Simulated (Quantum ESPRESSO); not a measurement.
# Energy-loss spectra of ZnS at finite momentum

What would EELS show for ZnS at finite q? The cell comes from an older database entry, whose edges can differ from later determinations, mostly by under a per cent.

Calculated with Quantum ESPRESSO 7.5; DFT, PBE, plane waves with norm-conserving potentials (PseudoDojo), scalar-relativistic, Liouville-Lanczos linear response at finite momentum transfer.

The database entry behind the starting cell differs from later determinations by our own check (about 0.1 % short), so it need not match the best structure at ambient conditions.

### 1. The starting structure

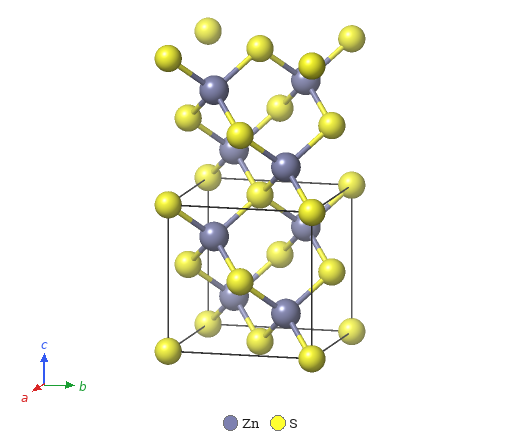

The cell as given, slightly off an axis (zinc blue, sulfur yellow). 1×1×2 cells are drawn. This picture shows the conventional cell, with its axes. Bonds to atoms that aren't drawn are left out. Some periodic images of atoms are drawn too.

### 2. Ground state

The self-consistent density comes first; it also tells whether there is a gap, which decides the occupations and the need for a Drude term.

This step: DFT, PBE, plane waves with norm-conserving potentials (PseudoDojo), scalar-relativistic, ground state (Quantum ESPRESSO 7.5).

Contents of scf.in:

```
&control
  calculation = 'scf'
  prefix = 'x'
  outdir = './tmp'
  pseudo_dir = './'
  verbosity = 'high'
/
&system
  ibrav = 0
  nat = 2
  ntyp = 2
  ecutwfc = 90
  occupations = 'smearing'
  smearing = 'fd'
  degauss = 0.003675
  nbnd = 17
/
&electrons
  conv_thr = 1e-09
  electron_maxstep = 100
/
ATOMIC_SPECIES
  Zn 1.0 Zn.upf
  S 1.0 S.upf
CELL_PARAMETERS angstrom
  0.000000000000 2.702000000000 2.702000000000
  2.702000000000 0.000000000000 2.702000000000
  2.702000000000 2.702000000000 0.000000000000
ATOMIC_POSITIONS crystal
  Zn 0.750000000000 0.750000000000 0.750000000000
  S 0.000000000000 0.000000000000 0.000000000000
K_POINTS automatic
  7 7 7 0 0 0
```

The run is started by

```console
$ mpirun -n 4 pw.x -nk 4 -in scf.in
```

Log:

```text
for quantum simulation of materials; please cite

     using ibrav=0 with symmetry is DISCOURAGED, use correct ibrav instead

     G-vector sticks info
     --------------------
     sticks:   dense  smooth     PW     G-vecs:    dense   smooth      PW
     Sum        1285    1285    379                30731    30731    4909

     Using Slab Decomposition

     bravais-lattice index     =            0
     lattice parameter (alat)  =       7.2210  a.u.
[...]
hartree contribution      =     184.58986119 Ry
     xc contribution           =     -51.33543603 Ry
     ewald contribution        =    -214.59531280 Ry

     convergence has been achieved in   8 iterations

     XML data file, charge density, pseudopotentials, collected wavefunctions

                                        0.00s GPU  (     163 calls)

=------------------------------------------------------------------------------=
   JOB DONE.
=------------------------------------------------------------------------------=
[key lines of the parts left out:]
!    total energy              =    -440.27712721 Ry
the Fermi energy is     8.3666 ev
```

It took 6.7 s on 4 MPI ranks of Arm Neoverse V1, shared host; peak memory 0.08 GiB; 26 s of CPU time.

This step gave:

```
total energy           : -440.3 Ry
gap on the k-mesh      : 2.113 eV
direct gap on the mesh : 2.113 eV
```

There is a gap, 2.11 eV on this mesh (points off the mesh can give less).

### 3. Ground state with the final occupations

The ground state once more, with the occupations that the first run showed to fit.

scf.in: that of step 2 with these lines changed.

```diff
@@ -12,6 +12,3 @@
   ecutwfc = 90
-  occupations = 'smearing'
-  smearing = 'fd'
-  degauss = 0.003675
-  nbnd = 17
+  occupations = 'fixed'
 /
```

The run is started by

```console
$ mpirun -n 4 pw.x -nk 4 -in scf.in
```

Log:

```text
[banner, memory and clock lines left out]

     using ibrav=0 with symmetry is DISCOURAGED, use correct ibrav instead

     G-vector sticks info

     bravais-lattice index     =            0
     lattice parameter (alat)  =       7.2210  a.u.
     unit-cell volume          =     266.2457 (a.u.)^3
     number of atoms/cell      =            2
     number of atomic types    =            2
     number of electrons       =        26.00
     number of Kohn-Sham states=           13
[...]
!    total energy              =    -440.27712721 Ry
     estimated scf accuracy    <          8.4E-10 Ry

     The total energy is the sum of the following terms:
     one-electron contribution =    -358.93615028 Ry
     hartree contribution      =     184.58977505 Ry
     xc contribution           =     -51.33543918 Ry
     ewald contribution        =    -214.59531280 Ry

     convergence has been achieved in   9 iterations

     XML data file, charge density, pseudopotentials, collected wavefunctions

                                        0.00s GPU  (     191 calls)
```

Run time: 6.3 s. Hardware: 4 MPI ranks; peak memory 0.07 GiB; 25 s of CPU time.

### 4. Loss function, TDDFT

At finite momentum transfer the loss function −Im 1/ε shows plasmons and single-particle transitions.

This step: DFT, PBE, plane waves with norm-conserving potentials (PseudoDojo), scalar-relativistic, Liouville-Lanczos linear response at finite momentum transfer (Quantum ESPRESSO 7.5).

Contents of eels.in:

```
&lr_input
  prefix = 'x'
  outdir = './tmp'
  restart = .false.
/
&lr_control
  calculator = 'lanczos'
  itermax = 300
  q1 = 0.18245
  q2 = 0.0
  q3 = 0.0
  approximation = 'TDDFT'
  pseudo_hermitian = .true.
/
```

Contents of spectrum.in:

```
&lr_input
  prefix = 'x'
  outdir = './tmp'
  eels = .true.
  itermax0 = 300
  itermax = 20000
  extrapolation = 'osc'
  epsil = 0.02205
  units = 1
  start = 0.0
  end = 40
  increment = 0.08
/
```

The run is started by

```console
$ mpirun -n 4 turbo_eels.x -nk 4 -in eels.in
$ turbo_spectrum.x -in spectrum.in
```

Log:

```text
[banner, memory and clock lines left out]

     IMPORTANT: XC functional enforced from input :
     Exchange-correlation= PBE
                           (   1   4   3   4   0   0   0)
     Any further DFT definition will be discarded

     G-vector sticks info

     I. Timrov, N. Vast, R. Gebauer, and S. Baroni,
     Electron energy loss and inelastic x-ray scattering cross sections
     from time-dependent density-functional perturbation theory
     Phys. Rev. B 88, 064301 (2013); ibid. 91, 139901 (2015).

     I. Timrov, N. Vast, R. Gebauer, and S. Baroni,
     to time-dependent density-functional perturbation theory
     Comp. Phys. Commun. 196, 460 (2015).

     O. Motornyi, N. Vast, I. Timrov, O. Baseggio, S. Baroni, and A. Dal Corso
     Electron energy loss spectroscopy of bulk gold with ultrasoft
     pseudopotentials and the Liouville-Lanczos method
     Phys. Rev. B  102, 035156 (2020).

     Using the TDDFT approximation

     Transferred momentum: q = (   0.18245   0.00000   0.00000  ) in units 2*pi/a

     G-vector sticks info

     bravais-lattice index     =            0
     lattice parameter (alat)  =       7.2210  a.u.
     unit-cell volume          =     266.2457 (a.u.)^3
     number of atoms/cell      =            2
     number of atomic types    =            2
     number of electrons       =        26.00
     number of Kohn-Sham states=           13
     kinetic-energy cutoff     =      90.0000  Ry
     charge density cutoff     =     360.0000  Ry
     Exchange-correlation= PBE
                           (   1   4   3   4   0   0   0)

     celldm(1)=   7.221031  celldm(2)=   0.000000  celldm(3)=   0.000000
     celldm(4)=   0.000000  celldm(5)=   0.000000  celldm(6)=   0.000000

     crystal axes: (cart. coord. in units of alat)
               a(1) = (   0.000000   0.707107   0.707107 )
               a(2) = (   0.707107   0.000000   0.707107 )
               a(3) = (   0.707107   0.707107   0.000000 )

     reciprocal axes: (cart. coord. in units 2 pi/alat)
               b(1) = ( -0.707107  0.707107  0.707107 )
               b(2) = (  0.707107 -0.707107  0.707107 )
               b(3) = (  0.707107  0.707107 -0.707107 )

     ./Zn.upf
     Pseudo is Norm-conserving + core correction, Zval = 20.0
     Generated using ONCVPSP code by D. R. Hamann
     Using radial grid of 1326 points,  6 beta functions with:
                l(1) =   0
                l(2) =   0
                l(3) =   1
                l(4) =   1
                l(5) =   2
                l(6) =   2

     ./S.upf
     Pseudo is Norm-conserving + core correction, Zval =  6.0
     Generated using ONCVPSP code by D. R. Hamann
     Using radial grid of 1146 points,  6 beta functions with:
                l(1) =   0
                l(2) =   0
                l(3) =   1
                l(4) =   1
                l(5) =   2
                l(6) =   2

     atomic species   valence    mass     pseudopotential
     Zn               20.00     1.00000     Zn( 1.00)
     S                 6.00     1.00000     S ( 1.00)

     24 Sym. Ops. (no inversion) found

   Cartesian axes

     site n.     atom                  positions (alat units)
         1        Zn     tau(   1) = (   1.0606602   1.0606602   1.0606602  )
         2        S      tau(   2) = (   0.0000000   0.0000000   0.0000000  )

     number of k points=   224

     Number of k-points >= 100: set verbosity='high' to print them.

     Dense  grid:    30731 G-vectors     FFT dimensions: (  45,  45,  45)

     The potential is recalculated from file :

     Starting wfcs are   14 atomic wfcs

     Band Structure Calculation
     Davidson diagonalization with overlap

     ethr =  1.00E-11,  avg # of iterations = 12.1

     End of band structure calculation

     Number of k-points >= 100: set verbosity='high' to print the bands.

     highest occupied level (ev):     7.3033

     XML data file, pseudopotentials, collected wavefunctions

     bravais-lattice index     =            0
     lattice parameter (a_0)   =       7.2210  a.u.
     unit-cell volume          =     266.2457 (a.u.)^3
     number of atoms/cell      =            2
     number of atomic types    =            2
     kinetic-energy cut-off    =      90.0000  Ry
     charge density cut-off    =     360.0000  Ry
     Exchange-correlation= PBE
                           (   1   4   3   4   0   0   0)

     celldm(1)=    7.22103  celldm(2)=    0.00000  celldm(3)=    0.00000
     celldm(4)=    0.00000  celldm(5)=    0.00000  celldm(6)=    0.00000

     crystal axes: (cart. coord. in units of a_0)
               a(1) = (  0.0000  0.7071  0.7071 )
               a(2) = (  0.7071  0.0000  0.7071 )
               a(3) = (  0.7071  0.7071  0.0000 )

     reciprocal axes: (cart. coord. in units 2 pi/a_0)
               b(1) = ( -0.7071  0.7071  0.7071 )
               b(2) = (  0.7071 -0.7071  0.7071 )
               b(3) = (  0.7071  0.7071 -0.7071 )

     Atoms inside the unit cell:

   Cartesian axes

     site n.  atom      mass           positions (a_0 units)
        1     Zn      1.0000   tau( 1) = (    1.06066    1.06066    1.06066  )
        2     S       1.0000   tau( 2) = (    0.00000    0.00000    0.00000  )

      4 Sym.Ops. (no q -> -q+G )

                                    s                        frac. trans.

      isym =  1     identity

 cryst.   s( 1) = (     1          0          0      )
                  (     0          1          0      )
                  (     0          0          1      )

 cart.    s( 1) = (  1.0000000 -0.0000000  0.0000000 )
                  ( -0.0000000  1.0000000  0.0000000 )
                  ( -0.0000000  0.0000000  1.0000000 )

 cryst.   s( 2) = (    -1          0          0      )
                  (    -1          0          1      )
                  (    -1          1          0      )

 cart.    s( 2) = (  1.0000000  0.0000000 -0.0000000 )
                  ( -0.0000000 -1.0000000 -0.0000000 )
                  ( -0.0000000 -0.0000000 -1.0000000 )

 cryst.   s( 3) = (    -1          0          0      )
                  (    -1          1          0      )
                  (    -1          0          1      )

 cart.    s( 3) = (  1.0000000 -0.0000000  0.0000000 )
                  ( -0.0000000 -0.0000000 -1.0000000 )
                  ( -0.0000000 -1.0000000 -0.0000000 )

 cryst.   s( 4) = (     1          0          0      )
                  (     0          0          1      )
                  (     0          1          0      )

 cart.    s( 4) = (  1.0000000  0.0000000 -0.0000000 )
                  ( -0.0000000  0.0000000  1.0000000 )
                  ( -0.0000000  1.0000000  0.0000000 )

     G cutoff =  475.4898  (  30731 G-vectors)     FFT grid: ( 45, 45, 45)
     number of k points=   224
                       cart. coord. in units 2pi/a_0
        k(    1) = (   0.0000000   0.0000000   0.0000000), wk =   0.0058309
        k(    2) = (   0.1824500   0.0000000   0.0000000), wk =   0.0000000
        k(    3) = (   0.1010153   0.1010153  -0.1010153), wk =   0.0116618
        k(    4) = (   0.2834653   0.1010153  -0.1010153), wk =   0.0000000
        k(    5) = (   0.2020305   0.2020305  -0.2020305), wk =   0.0116618
        k(    6) = (   0.3844805   0.2020305  -0.2020305), wk =   0.0000000
        k(    7) = (   0.3030458   0.3030458  -0.3030458), wk =   0.0116618
        k(    8) = (   0.4854958   0.3030458  -0.3030458), wk =   0.0000000
        k(    9) = (   0.2020305  -0.0000000   0.0000000), wk =   0.0058309
        k(   10) = (   0.3844805  -0.0000000   0.0000000), wk =   0.0000000
        k(   11) = (   0.3030458   0.1010153  -0.1010153), wk =   0.0116618
        k(   12) = (   0.4854958   0.1010153  -0.1010153), wk =   0.0000000
        k(   13) = (   0.4040610   0.2020305  -0.2020305), wk =   0.0116618
        k(   14) = (   0.5865110   0.2020305  -0.2020305), wk =   0.0000000
        k(   15) = (  -0.2020305  -0.4040610   0.4040610), wk =   0.0116618
        k(   16) = (  -0.0195805  -0.4040610   0.4040610), wk =   0.0000000
[...]
k(  217) = (   0.4040610   0.6060915  -0.0000000), wk =   0.0233236
        k(  218) = (   0.5865110   0.6060915  -0.0000000), wk =   0.0000000
        k(  219) = (   0.6060915   0.0000000  -0.4040610), wk =   0.0233236
        k(  220) = (   0.7885415   0.0000000  -0.4040610), wk =   0.0000000
        k(  221) = (  -0.6060915  -0.0000000  -0.4040610), wk =   0.0233236
        k(  222) = (  -0.4236415  -0.0000000  -0.4040610), wk =   0.0000000
        k(  223) = (  -0.0000000  -0.4040610  -0.6060915), wk =   0.0233236
        k(  224) = (   0.1824500  -0.4040610  -0.6060915), wk =   0.0000000

     ./Zn.upf
     Pseudo is Norm-conserving + core correction, Zval = 20.0
     Generated using ONCVPSP code by D. R. Hamann
     Using radial grid of 1326 points,  6 beta functions with:
                l(1) =   0
                l(2) =   0
                l(3) =   1
                l(4) =   1
                l(5) =   2
                l(6) =   2

     ./S.upf
     Pseudo is Norm-conserving + core correction, Zval =  6.0
     Generated using ONCVPSP code by D. R. Hamann
     Using radial grid of 1146 points,  6 beta functions with:
                l(1) =   0
                l(2) =   0
                l(3) =   1
                l(4) =   1
                l(5) =   2
                l(6) =   2

     LANCZOS LINEAR-RESPONSE SPECTRUM CALCULATION

     Using the pseudo-Hermitian Lanczos algorithm

     Number of Lanczos iterations =    300

     Lanczos iteration:      1
     alpha(00000001)=  0.000000
     beta (00000001)=  0.622234
     gamma(00000001)=  0.622234
     z1=       1  0.000000000000000E+00  0.000000000000000E+00

     Lanczos iteration:      2
     alpha(00000002)=  0.000000
     beta (00000002)= 15.933394
     gamma(00000002)= 15.933394
     z1=       1  0.390522197902674E-01  0.283298901134542E-17

     Lanczos iteration:      3
     alpha(00000003)=  0.000000
     beta (00000003)= 24.294439
     gamma(00000003)= 24.294439
     z1=       1  0.000000000000000E+00  0.000000000000000E+00

     Lanczos iteration:      4
     alpha(00000004)=  0.000000
     beta (00000004)= 29.464856
     gamma(00000004)= 29.464856
     z1=       1 -0.321994358520875E-01 -0.118650820151831E-14

     Lanczos iteration:      5
     alpha(00000005)=  0.000000
     beta (00000005)= 44.661579
     gamma(00000005)= 44.661579
     z1=       1  0.000000000000000E+00  0.000000000000000E+00

     Lanczos iteration:      6
     alpha(00000006)=  0.000000
     beta (00000006)= 53.364817
     gamma(00000006)= 53.364817
     z1=       1  0.269480474403747E-01  0.149517602707517E-14

     Lanczos iteration:      7
     alpha(00000007)=  0.000000
     beta (00000007)= 47.412181
     gamma(00000007)= 47.412181
     z1=       1  0.000000000000000E+00  0.000000000000000E+00

     Lanczos iteration:      8
     alpha(00000008)=  0.000000
     beta (00000008)= 41.060313
     gamma(00000008)= 41.060313
     z1=       1 -0.311168038447987E-01 -0.244906667387069E-14

     Lanczos iteration:      9
     alpha(00000009)=  0.000000
     beta (00000009)= 48.443972
     gamma(00000009)= 48.443972
     z1=       1  0.000000000000000E+00  0.000000000000000E+00

     Lanczos iteration:     10
     alpha(00000010)=  0.000000
     beta (00000010)= 50.915994
     gamma(00000010)= 50.915994
     z1=       1  0.296060526480206E-01  0.275007976342155E-14

[... 280 further cycles ...]
     Lanczos iteration:    291
     alpha(00000291)=  0.000000
     beta (00000291)= 49.111096
     gamma(00000291)= 49.111096
     z1=       1  0.000000000000000E+00  0.000000000000000E+00

     Lanczos iteration:    292
     alpha(00000292)=  0.000000
     beta (00000292)= 49.417210
     gamma(00000292)= 49.417210
     z1=       1 -0.540144995953463E-02 -0.393054967087618E-13

     Lanczos iteration:    293
     alpha(00000293)=  0.000000
     beta (00000293)= 48.993799
     gamma(00000293)= 48.993799
     z1=       1  0.000000000000000E+00  0.000000000000000E+00

     Lanczos iteration:    294
     alpha(00000294)=  0.000000
     beta (00000294)= 49.516270
     gamma(00000294)= 49.516270
     z1=       1  0.534445647996819E-02  0.410844563215903E-13

     Lanczos iteration:    295
     alpha(00000295)=  0.000000
     beta (00000295)= 49.064568
     gamma(00000295)= 49.064568
     z1=       1  0.000000000000000E+00  0.000000000000000E+00

     Lanczos iteration:    296
     alpha(00000296)=  0.000000
     beta (00000296)= 49.479224
     gamma(00000296)= 49.479224
     z1=       1 -0.529966776386024E-02 -0.429052340039643E-13

     Lanczos iteration:    297
     alpha(00000297)=  0.000000
     beta (00000297)= 49.254527
     gamma(00000297)= 49.254527
     z1=       1  0.000000000000000E+00  0.000000000000000E+00

     Lanczos iteration:    298
     alpha(00000298)=  0.000000
     beta (00000298)= 49.635108
     gamma(00000298)= 49.635108
     z1=       1  0.525903221444411E-02  0.446979392145213E-13

     Lanczos iteration:    299
     alpha(00000299)=  0.000000
     beta (00000299)= 49.099487
     gamma(00000299)= 49.099487
     z1=       1  0.000000000000000E+00  0.000000000000000E+00

     Lanczos iteration:    300
     alpha(00000300)=  0.000000
     beta (00000300)= 49.543670
     gamma(00000300)= 49.543670
     z1=       1 -0.521188243654535E-02 -0.463942048535939E-13
     End of Lanczos iterations

     Finished linear response calculation...

                                        0.00s GPU  (     150 calls)
                                        0.00s GPU  (    4200 calls)

     US routines

     EELS routines
                                        0.00s GPU  (     150 calls)
```

The job ended after 7.5 min (4 MPI ranks; peak memory 0.31 GiB).

This step gave:

- f-sum rule violated by: 70.82 %
- centre of weight of the strongest loss peak in the window: 18.40 eV

(Part 1 of 2 ends here.)

[Machine, clock, banner and «Message from routine» lines are left out of the logs.]

[Logs are printed without paths, hosts, clocks, repeated set-up lines and the standing remarks that a program may print on its own settings, such as how far it seeks lower states.]

[Hosts, paths, dates, database ids (printed as entryN), source tags and the programs' standing remarks are cut or masked in the printed files.]
